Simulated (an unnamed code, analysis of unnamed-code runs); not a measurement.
## The substitutional impurity Y_Al in Al2O3 (R-3c) at charge +1

Wanted: the geometry of Y_Al at charge +1 in Al2O3 (R-3c), and the states that it brings. We take a cell of 80 host atoms with 1 Al taken out and 1 Y put in.

Main program and level: unnamed code; plane-wave PAW DFT, PBE; relaxation and single points of a defect supercell at fixed charge in a uniform background.

### Step 1. Set-up

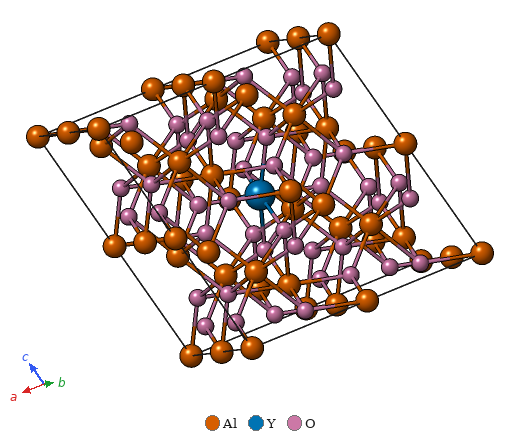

The starting structure, seen slightly off an axis (aluminium orange, yttrium blue, oxygen pink). Bonds to atoms that aren't drawn are left out. Some periodic images of atoms are drawn too.

The cell holds 80 atoms: 31 Al, 1 Y and 48 O. Its edges and angles: a = 10.361 Å, b = 10.361 Å, c = 10.361 Å, α = 55.3°, β = 55.3°, γ = 55.3°. It derives from Al2O3 (space group R-3c). Nearest the centre at fractional (0.426, 0.426, 0.426): Y2 at 0.00 Å, O49 at 1.87 Å, O26 at 1.87 Å, O20 at 1.87 Å, O18 at 1.99 Å, O25 at 1.99 Å, O47 at 1.99 Å, Al1 at 2.68 Å. The cell carries charge +1.

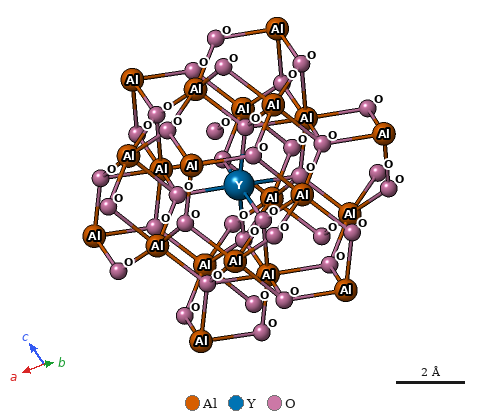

The atoms within 5 Å of the centre.

The host's dielectric constants go in as inputs: (3.29, 3.29, 3.26) for the electrons alone, (9.66, 9.66, 11.75) with the ions, from a response run on this crystal (DFPT, PBEsol) at that run's own cell.

The cell's shortest repeat is 9.6 Å.

The total moment is held at 1 μB.

### Step 2. Geometry, PBE

Random displacements of about 0.05 Å break the site symmetry at the start, so that the relaxation can reach a distorted minimum if there is one. Forces are taken at the zone centre alone. The cell holds 1 electron fewer than the neutral one, with a uniform background that keeps it neutral on the whole. The electron count is odd, so at least one spin is unpaired; this run locks the moment at 1 μB.

File qp1_M1.relax_smeared/input.yaml:

```yaml
crystal:
  lattice:
    - [4.80788353, 2.77583285, 8.7484142]
    - [-4.80788353, 2.77583285, 8.7484142]
    - [0.0, -5.5516657, 8.7484142]
  atoms:
    - { symbol: Al, position: [0.32394385, 0.32394385, 0.32394385] }
    - { symbol: "Y", position: [0.42605615, 0.42605615, 0.42605615] }
    - { symbol: Al, position: [0.07394385, 0.07394385, 0.07394385] }
    - { symbol: Al, position: [0.17605615, 0.17605615, 0.17605615] }
    - { symbol: O, position: [0.22192543, 0.02807457, 0.375] }
    - { symbol: O, position: [0.47192543, 0.125, 0.27807457] }
    - { symbol: O, position: [0.02807457, 0.375, 0.22192543] }
    - { symbol: O, position: [0.375, 0.22192543, 0.02807457] }
    - { symbol: O, position: [0.125, 0.27807457, 0.47192543] }
    - { symbol: O, position: [0.27807457, 0.47192543, 0.125] }
    - { symbol: Al, position: [0.32394385, 0.32394385, 0.82394385] }
    - { symbol: Al, position: [0.42605615, 0.42605615, 0.92605615] }
    - { symbol: Al, position: [0.07394385, 0.07394385, 0.57394385] }
    - { symbol: Al, position: [0.17605615, 0.17605615, 0.67605615] }
    - { symbol: O, position: [0.22192543, 0.02807457, 0.875] }
    - { symbol: O, position: [0.47192543, 0.125, 0.77807457] }
    - { symbol: O, position: [0.02807457, 0.375, 0.72192543] }
    - { symbol: O, position: [0.375, 0.22192543, 0.52807457] }
    - { symbol: O, position: [0.125, 0.27807457, 0.97192543] }
    - { symbol: O, position: [0.27807457, 0.47192543, 0.625] }
    - { symbol: Al, position: [0.32394385, 0.82394385, 0.32394385] }
    - { symbol: Al, position: [0.42605615, 0.92605615, 0.42605615] }
    - { symbol: Al, position: [0.07394385, 0.57394385, 0.07394385] }
    - { symbol: Al, position: [0.17605615, 0.67605615, 0.17605615] }
    - { symbol: O, position: [0.22192543, 0.52807457, 0.375] }
    - { symbol: O, position: [0.47192543, 0.625, 0.27807457] }
    - { symbol: O, position: [0.02807457, 0.875, 0.22192543] }
    - { symbol: O, position: [0.375, 0.72192543, 0.02807457] }
    - { symbol: O, position: [0.125, 0.77807457, 0.47192543] }
    - { symbol: O, position: [0.27807457, 0.97192543, 0.125] }
    - { symbol: Al, position: [0.32394385, 0.82394385, 0.82394385] }
    - { symbol: Al, position: [0.42605615, 0.92605615, 0.92605615] }
    - { symbol: Al, position: [0.07394385, 0.57394385, 0.57394385] }
    - { symbol: Al, position: [0.17605615, 0.67605615, 0.67605615] }
    - { symbol: O, position: [0.22192543, 0.52807457, 0.875] }
    - { symbol: O, position: [0.47192543, 0.625, 0.77807457] }
    - { symbol: O, position: [0.02807457, 0.875, 0.72192543] }
    - { symbol: O, position: [0.375, 0.72192543, 0.52807457] }
    - { symbol: O, position: [0.125, 0.77807457, 0.97192543] }
    - { symbol: O, position: [0.27807457, 0.97192543, 0.625] }
    - { symbol: Al, position: [0.82394385, 0.32394385, 0.32394385] }
    - { symbol: Al, position: [0.92605615, 0.42605615, 0.42605615] }
    - { symbol: Al, position: [0.57394385, 0.07394385, 0.07394385] }
    - { symbol: Al, position: [0.67605615, 0.17605615, 0.17605615] }
    - { symbol: O, position: [0.72192543, 0.02807457, 0.375] }
    - { symbol: O, position: [0.97192543, 0.125, 0.27807457] }
    - { symbol: O, position: [0.52807457, 0.375, 0.22192543] }
    - { symbol: O, position: [0.875, 0.22192543, 0.02807457] }
    - { symbol: O, position: [0.625, 0.27807457, 0.47192543] }
    - { symbol: O, position: [0.77807457, 0.47192543, 0.125] }
    - { symbol: Al, position: [0.82394385, 0.32394385, 0.82394385] }
    - { symbol: Al, position: [0.92605615, 0.42605615, 0.92605615] }
    - { symbol: Al, position: [0.57394385, 0.07394385, 0.57394385] }
    - { symbol: Al, position: [0.67605615, 0.17605615, 0.67605615] }
    - { symbol: O, position: [0.72192543, 0.02807457, 0.875] }
    - { symbol: O, position: [0.97192543, 0.125, 0.77807457] }
    - { symbol: O, position: [0.52807457, 0.375, 0.72192543] }
    - { symbol: O, position: [0.875, 0.22192543, 0.52807457] }
    - { symbol: O, position: [0.625, 0.27807457, 0.97192543] }
    - { symbol: O, position: [0.77807457, 0.47192543, 0.625] }
    - { symbol: Al, position: [0.82394385, 0.82394385, 0.32394385] }
    - { symbol: Al, position: [0.92605615, 0.92605615, 0.42605615] }
    - { symbol: Al, position: [0.57394385, 0.57394385, 0.07394385] }
    - { symbol: Al, position: [0.67605615, 0.67605615, 0.17605615] }
    - { symbol: O, position: [0.72192543, 0.52807457, 0.375] }
    - { symbol: O, position: [0.97192543, 0.625, 0.27807457] }
    - { symbol: O, position: [0.52807457, 0.875, 0.22192543] }
    - { symbol: O, position: [0.875, 0.72192543, 0.02807457] }
    - { symbol: O, position: [0.625, 0.77807457, 0.47192543] }
    - { symbol: O, position: [0.77807457, 0.97192543, 0.125] }
    - { symbol: Al, position: [0.82394385, 0.82394385, 0.82394385] }
    - { symbol: Al, position: [0.92605615, 0.92605615, 0.92605615] }
    - { symbol: Al, position: [0.57394385, 0.57394385, 0.57394385] }
    - { symbol: Al, position: [0.67605615, 0.67605615, 0.67605615] }
    - { symbol: O, position: [0.72192543, 0.52807457, 0.875] }
    - { symbol: O, position: [0.97192543, 0.625, 0.77807457] }
    - { symbol: O, position: [0.52807457, 0.875, 0.72192543] }
    - { symbol: O, position: [0.875, 0.72192543, 0.52807457] }
    - { symbol: O, position: [0.625, 0.77807457, 0.97192543] }
    - { symbol: O, position: [0.77807457, 0.97192543, 0.625] }
  host:
    repeats: [2, 2, 2]
    atoms:
      - { symbol: Al, position: [0.64788771, 0.64788771, 0.64788771] }
      - { symbol: Al, position: [0.85211229, 0.85211229, 0.85211229] }
      # ... 8 more atoms of the perfect host
total_charge: 1
basis:
  ecutwfc: 420
  xc_grid: 2
hamiltonian:
  xc: pbe
  pseudopotentials: { kind: paw, paw: { folder: soft_1 } }
kpoints:
  mp_grid: { grid: [1, 1, 1] }
magnetization:
  spin_polarized: true
  initial_magnetization: 1
  spin_locking: { lock_magnetization: hard }
scf:
  occupations: { method: fermi_dirac, width: 0.01 }
  max_iter: 80
output:
  forces: true
  charged_corrections:
    epsilon: [3.29, 3.29, 3.26]
    static_epsilon: [9.66, 9.66, 11.75]
    defect_position: [0.426056, 0.426056, 0.426056]
relax:
  f_tol: 0.01
  max_steps: 80
  random_displacement: { amplitude: 0.05, seed: 468 }
checkpoint:
  write: "../qp1_M1.relax_smeared.run"
  compress: false
  write_wavefunctions: true
  write_every: 100000
```

The run is started by

```bash
> dft run input.yaml --threads 4 --pin off --max-ram 7536MiB --backend cpu --events-out ev --progress --plain --runs-dir out
```

Numbers of over 12 decimals in the logs are rounded to 6 here.

What it wrote:

```text
[... repeated set-up lines and file paths are left out, and long positions are rounded to six places ...]
Engine: dft, aarch64-unknown-linux-gnu
Pseudopotentials: kind: paw
Pseudopotential: Al, paw, valence charge 3, recommended cutoff 420 eV (normal), soft_1/Al.paw
Pseudopotential: Y, paw, valence charge 11, recommended cutoff 420 eV (normal), soft_1/Y.paw
Pseudopotential: O, paw, valence charge 6, recommended cutoff 420 eV (normal), soft_1/O.paw
Functional definition: PBE
  parameter kappa = 0.804
  parameter beta = 0.066725
  exchange = pbe_x(kappa = kappa, mu = beta*pi^2/3)
  correlation = pbe_c(beta = beta)
Crystal: 80 atoms, lattice volume = 700.532 Å³
Basis set: ecut = 420 eV, 13721 PW (Γ), exchange–correlation on 144×144×144 points (8 copies of the dense FFT grid, shifted against one another)
Bands: 276, of which v1, the nominal top of the filled ones, is band 196 counted from 1 (195 counted from 0)
Symmetry: 1 space group operations
k-points: 1
Non-local potential: Al, projectors of the file, l = 0: 2, l = 1: 2, l = 2: 1
Non-local potential: Y, projectors of the file, l = 0: 3, l = 1: 2, l = 2: 2, l = 3: 1
Non-local potential: O, projectors of the file, l = 0: 2, l = 1: 2, l = 2: 1
PAW form: soft (Blöchl's): semilocal exchange-correlation on the pseudo side does not see the compensation charge
PAW one-centre angular grid: Al, 110 points (default); XC on 64 Gauss nodes
PAW one-centre angular grid: Y, 590 points (default); XC on 64 Gauss nodes
PAW one-centre angular grid: O, 110 points (default); XC on 64 Gauss nodes
Initial density: superposition of atomic densities (chi_scale 0.1, normalization cell, long waves kept (reshape's long-wave potential 0.27 eV rms))
Starting moments: Σ|m| = 1 μB on 80 of 80 sites
Initial wavefunctions: pseudopotential atomic-orbital guess
Functional: x = pbe(κ = 0.804, μ = 0.219515), c = pbe(β = 0.066725)
SCF iter   1: F=—  HF=-47632.155526 eV  |F-HF|=—  |Δ(HF+E_count)|=         —  Δρ=4.51e-2 (↑4.51e-2 ↓4.39e-2)  dr2=7.82e1  dr2_m=2.86e-2  M=1.000 μB ∫|m|=1.003 μB  β_m=0.30  ethr=3.10e-3  ⟨swp⟩=6.0  Hψ=2360  notcnv=0  defer=84
preconditioner: auto → Resta (q_TF=auto, 2.476 Å⁻¹)  ε∞=3.8  [insulator: Δε(μ)=0.023 eV  Ē_g=16.372 eV  σ=0.010 eV  W_gap=0.51  n_scr=174 (ndim 8)  ℏωp=27.5 eV  f_vac=0.000  D(μ)=40.00/eV (n_scr^D=398)  ε∞_Penn≈3.8]
spin=Collinear: Resta preconditioning applied to the charge; magnetization (m = ρ↑ − ρ↓) channel mixes plain (no charge-response kernel on spin).
SCF iter   2: F=—  HF=-47747.036271 eV  |F-HF|=—  |Δ(HF+E_count)|=    1.15e2  Δρ=3.03e-2 (↑3.03e-2 ↓2.95e-2)  dr2=3.53e1  dr2_m=1.30e-2  M=1.000 μB ∫|m|=1.010 μB  β_m=0.60  ethr=3.10e-3  ⟨swp⟩=3.0  Hψ=1040  notcnv=0  defer=152
SCF iter   3: F=—  HF=-47866.139240 eV  |F-HF|=—  |Δ(HF+E_count)|=    1.19e2  Δρ=1.30e-2 (↑9.41e-3 ↓1.30e-2)  dr2=2.19e0  dr2_m=1.19e-1  M=1.000 μB ∫|m|=1.115 μB  β_m=0.80  ethr=3.10e-3  ⟨swp⟩=3.0  Hψ=1044  notcnv=0  defer=152
SCF iter   4: F=—  HF=-47867.744375 eV  |F-HF|=—  |Δ(HF+E_count)|=    1.61e0  Δρ=4.35e-3 (↑4.35e-3 ↓3.97e-3)  dr2=6.23e-1  dr2_m=9.01e-3  M=1.000 μB ∫|m|=1.087 μB  β_m=0.90  ethr=5.60e-4  ⟨swp⟩=2.5  Hψ=1034  notcnv=0  defer=152
SCF iter   5: F=—  HF=-47867.721831 eV  |F-HF|=—  |Δ(HF+E_count)|=   2.25e-2  Δρ=1.82e-3 (↑1.48e-3 ↓1.82e-3)  dr2=1.72e-1  dr2_m=3.72e-3  M=1.000 μB ∫|m|=1.083 μB  β_m=0.93  ethr=1.59e-4  ⟨swp⟩=3.5  Hψ=859  notcnv=0  defer=152
SCF iter   6: F=—  HF=-47867.711880 eV  |F-HF|=—  |Δ(HF+E_count)|=         —  Δρ=3.24e-3 (↑7.38e-4 ↓3.24e-3)  dr2=7.76e-2  dr2_m=1.69e-2  M=1.000 μB ∫|m|=1.078 μB  β_m=0.93  ethr=4.41e-5  ⟨swp⟩=6.0  Hψ=814  notcnv=0  defer=152
Mixer restart at iter 6: flushing history
SCF iter   7: F=—  HF=-47867.729656 eV  |F-HF|=—  |Δ(HF+E_count)|=   1.78e-2  Δρ=1.37e-3 (↑1.18e-3 ↓1.37e-3)  dr2=2.76e-2  dr2_m=2.73e-4  M=1.000 μB ∫|m|=1.077 μB  β_m=0.79  ethr=1.98e-5  ⟨swp⟩=5.5  Hψ=1009  notcnv=0  defer=151
SCF iter   8: F=—  HF=-47867.732245 eV  |F-HF|=—  |Δ(HF+E_count)|=   2.59e-3  Δρ=3.11e-4 (↑1.24e-4 ↓3.11e-4)  dr2=1.08e-3  dr2_m=1.48e-4  M=1.000 μB ∫|m|=1.077 μB  β_m=0.82  ethr=7.06e-6  ⟨swp⟩=4.0  Hψ=1000  notcnv=0  defer=150
SCF iter   9: F=—  HF=-47867.732375 eV  |F-HF|=—  |Δ(HF+E_count)|=   1.30e-4  Δρ=1.04e-4 (↑5.00e-5 ↓1.04e-4)  dr2=1.22e-4  dr2_m=1.41e-5  M=1.000 μB ∫|m|=1.078 μB  β_m=0.91  ethr=2.77e-7  ⟨swp⟩=2.0  Hψ=894  notcnv=0  defer=150
SCF iter  10: F=—  HF=-47867.732435 eV  |F-HF|=—  |Δ(HF+E_count)|=   6.02e-5  Δρ=4.22e-5 (↑4.22e-5 ↓4.04e-5)  dr2=2.81e-5  dr2_m=1.06e-7  M=1.000 μB ∫|m|=1.078 μB  β_m=0.84  ethr=3.11e-8  ⟨swp⟩=2.0  Hψ=939  notcnv=0  defer=150
SCF iter  11: F=—  HF=-47867.732440 eV  |F-HF|=—  |Δ(HF+E_count)|=   5.14e-6  Δρ=1.70e-5 (↑7.20e-6 ↓1.70e-5)  dr2=2.31e-6  dr2_m=4.81e-7  M=1.000 μB ∫|m|=1.078 μB  β_m=0.86  ethr=7.20e-9  ⟨swp⟩=2.0  Hψ=938  notcnv=0  defer=150
SCF iter  12: F=—  HF=-47867.732442 eV  |F-HF|=—  |Δ(HF+E_count)|=   1.47e-6  Δρ=9.25e-6 (↑2.55e-6 ↓9.25e-6)  dr2=6.80e-7  dr2_m=1.40e-7  M=1.000 μB ∫|m|=1.078 μB  β_m=0.93  ethr=5.90e-10  ⟨swp⟩=2.0  Hψ=942  notcnv=0  defer=150
[...]
relax step   3: F+E_penalty+E_count = -47874.63387025 eV  Δ(F+E_penalty+E_count) = -1.248e0 eV  max|allowed force component| = 8.818e-1 eV/Å  Δτ_max = 0.2000 Å  (11 SCF iters, dr2 threshold 1.00e-4 eV, accepted)
relax step   4: F+E_penalty+E_count = -47874.85740953 eV  Δ(F+E_penalty+E_count) = -2.235e-1 eV  max|allowed force component| = 1.501e-1 eV/Å  Δτ_max = 0.0550 Å  (9 SCF iters, dr2 threshold 5.77e-5 eV, accepted)
relax step   5: F+E_penalty+E_count = -47874.86571642 eV  Δ(F+E_penalty+E_count) = -8.307e-3 eV  max|allowed force component| = 1.184e-1 eV/Å  Δτ_max = 0.0230 Å  (12 SCF iters, dr2 threshold 1.41e-6 eV, accepted)
relax step   6: F+E_penalty+E_count = -47874.86895844 eV  Δ(F+E_penalty+E_count) = -3.242e-3 eV  max|allowed force component| = 4.037e-2 eV/Å  Δτ_max = 0.0088 Å  (10 SCF iters, dr2 threshold 8.76e-7 eV, accepted)
relax step   7: F+E_penalty+E_count = -47874.86837348 eV  Δ(F+E_penalty+E_count) = +5.850e-4 eV  max|allowed force component| = 1.070e-1 eV/Å  Δτ_max = 0.0148 Å  (12 SCF iters, dr2 threshold 1.89e-7 eV, rejected (line search))
relax step   8: F+E_penalty+E_count = -47874.86902399 eV  Δ(F+E_penalty+E_count) = -6.555e-5 eV  max|allowed force component| = 3.435e-2 eV/Å  Δτ_max = 0.0052 Å  (12 SCF iters, accepted)
relax step   9: F+E_penalty+E_count = -47874.86948407 eV  Δ(F+E_penalty+E_count) = -4.601e-4 eV  max|allowed force component| = 8.976e-3 eV/Å  Δτ_max = 0.0057 Å  (14 SCF iters, dr2 threshold 1.37e-7 eV, accepted)
[...]
relax step  10: F+E_penalty+E_count = -47874.86948407 eV  Δ(F+E_penalty+E_count) = -1.455e-11 eV  max|allowed force component| = 8.978e-3 eV/Å  Δτ_max = 0.0000 Å  (2 SCF iters, accepted)
NSCF: frozen V_eff on 1 k-points
the band table was solved once a step of the walk had ended and its energy, with any forces and stress, was formed, with the checks that follow a solve (2629 applications of the Hamiltonian). They found nothing against the state; [...]
SCF converged after 2 iterations
Magnetization: 1.0000 μB (196.0000 up, 195.0000 down)
Absolute magnetization: 1.0854 μB (∫|ρ↑−ρ↓|, with the PAW one-centre terms)
Spin contamination: 0.0005 ħ² per cell (⟨S²⟩ above its minimum at these occupations)
Per-site moments (μB) at R_I (Å): [(-0.000377991, 0.773903), (0.00978484, 0.858153), (-0.000141487, 0.772620), [... 77 left out ...]
Free energy (F): -47874.869484 eV
Harris-Foulkes:  -47874.869484 eV  (|F-HF|=2.91e-11)
Internal energy: -47874.855699 eV  (E = F + TS)
E sigma→0 (E₀):  -47874.862592 eV
Entropy (-TS):   -0.013785 eV (-0.172 meV/atom)
Fermi energy:    7.750646 (↑ 10.599415, ↓ 7.750645) eV
--- Per-component energies (eV) ---
  E_band       = 387.882288
  E_kinetic    = 9390.096691
  E_local      = -16351.504204  (includes V_loc(G=0)·N_el)
  E_nonlocal   = 2820.542060
  E_hartree    = 6197.093423
  E_xc         = -4864.203992
  E_vxc        = -5605.976640  (∫ρ·V_xc dr)
  E_paw        = -25204.073233  (= ΣΔE_a)
  E_vpaw       = -2259.500426  (= ΣTr[D̂ρ^β])
  E_aug_tail   = 0.037954  (compensation charges beyond the density's cutoff)
  E_ewald      = -19862.844399
  E_smearing   = -0.013785  (= −TS)
  E_closure    = 0.000000  (closes the sum)
  E_deformation_potential = 18.542992  (in the stress; not in F)
  Σ components = -47874.869484   (vs F -47874.869484, Δ=0.00e0)
--- Forces (eV/Å), atoms counted from 1 ---
  atom   1  Al    -0.00086110    -0.00299301    -0.00015604
  atom   2  Y     -0.00355033    -0.00034542    -0.00012330
  [... 15 atoms left out ...]
  atom  18  O     -0.00190880    -0.00221248     0.00065532
  [... 1 atom left out ...]
  atom  20  O     -0.00105810    -0.00298929     0.00061370
  [... 4 atoms left out ...]
  atom  25  O      0.00234718    -0.00191346     0.00107401
  atom  26  O     -0.00406720    -0.00284389    -0.00145066
  [... 6 atoms left out ...]
  atom  33  Al    -0.00071653     0.00265293    -0.00297964
  [... 13 atoms left out ...]
  atom  47  O      0.00128420    -0.00415016    -0.00295671
  [... 1 atom left out ...]
  atom  49  O      0.00524929     0.00011802     0.00161429
  [... 13 atoms left out ...]
  atom  63  Al    -0.00164651     0.00343041     0.00668441
  [... 17 atoms left out ...]
  max |Σ_I F_I| component: 1.13e-6 eV/Å
--- Charged-cell corrections in eV (Makov–Payne, q = +1.000 e, ε = [9.660, 9.660, 11.750]) ---
  F (periodic)     = -47874.869484  (uncorrected; the corrections below are reported, never added to it)
  E_corr1          = +0.227064  (monopole, q²α_M/2ε̄L, of the cell on which ε is isotropic)
  F Makov-Payne    = -47874.642420  (F + E_corr1; no measured alignment; for a localised charge, not one spread in a band: unchecked)
  no potential alignment in this run, which stands beside a crystal: run the host's input off dft write-host-input, and read the two finished runs by dft place-levels (neither reads a slab, a wire or a sheet, whose cell leaves a vacuum)
--- Band table (eV) ---
  k-point 0 ↑: bands = ["-31.3723", "-12.6454", "-12.6338", "-12.1602", [... 268 left out ...] "20.3940", "20.4481", "20.5459", "20.5465"]
  k-point 0 ↓: bands = ["-31.3608", "-12.6038", "-12.5961", "-12.1423", [... 268 left out ...] "20.3985", "20.4548", "20.5511", "20.5520"]
--- Relaxed structure (10 steps of the walk, 9 accepted, 0 SCFs on fresh bases) ---
  F+E_penalty+E_count = -47874.86948407 eV   max|allowed force component| = 8.978e-3 eV/Å
  atoms:
    - { symbol: Al, position: [0.324725, 0.324912, 0.324834] }
    - { symbol: Y, position: [0.437793, 0.437361, 0.437426] }
    [... 15 atoms left out ...]
    - { symbol: O, position: [0.378819, 0.209638, 0.529559] }
    [... 1 atom left out ...]
    - { symbol: O, position: [0.245305, 0.473218, 0.659982] }
    [... 4 atoms left out ...]
    - { symbol: O, position: [0.209471, 0.529648, 0.378947] }
    - { symbol: O, position: [0.472828, 0.660363, 0.245249] }
    [... 6 atoms left out ...]
    - { symbol: Al, position: [0.063509, 0.575319, 0.579142] }
    [... 13 atoms left out ...]
    - { symbol: O, position: [0.529378, 0.379028, 0.209538] }
    [... 1 atom left out ...]
    - { symbol: O, position: [0.660383, 0.244793, 0.473307] }
    [... 13 atoms left out ...]
    - { symbol: Al, position: [0.575081, 0.579009, 0.063489] }
    [... 17 atoms left out ...]
```

It took 2.8 min on 4 threads of Arm Neoverse V1, shared host; peak memory 1.5 GiB.

(Part 1 of 2 ends here.)

[Logs are printed without paths, hosts, clocks, repeated set-up lines and the standing remarks that a program may print on its own settings, such as how far it seeks lower states.]

[Hosts, paths, dates, database ids (printed as entryN), source tags and the programs' standing remarks are cut or masked in the printed files.]

[A defect's name tells the site on which it was built; relaxed atoms can leave that site.]

[For some hosts the program warned that the k-mesh of the response run may be too coarse for force constants and the static dielectric constant; such warnings are not shown here.]
